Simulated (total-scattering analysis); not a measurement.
# Liquid Si: g(r) and the number of neighbours

The sample is liquid Si at 1200 K, 800 atoms in a periodic box. The method: classical molecular dynamics, modified Tersoff potential (Kumagai, Izumi, Hara and Sakai, Comput. Mater. Sci. 39, 457 (2007)). The density is 2.41 g/cm³. All curves are averages over 8.0 ps. How it was made: 800 atoms placed at random at 2.4 g/cm³, melted at 2600 K for 8 ps, cooled at 50 K/ps. This is an undercooled liquid, since Si melts at about 1687 K.

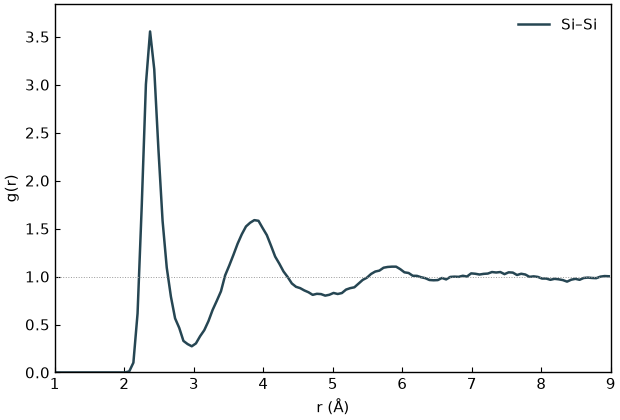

The Si–Si curve has its first peak at 2.37 Å and its first minimum at 2.96 Å. Counting up to there gives 4.62 Si atoms around each Si. g(r) doesn't fall to zero there (it stays at 0.30), so the count depends somewhat on where the shell is taken to end. Far out g(r) tends to 1, the average density: there is no long-range order.

Measured cost: 5.6 min on 1 thread of Arm Neoverse V2, shared host (LAMMPS, dynamics of 91713 steps in all, Si, 800 atoms).
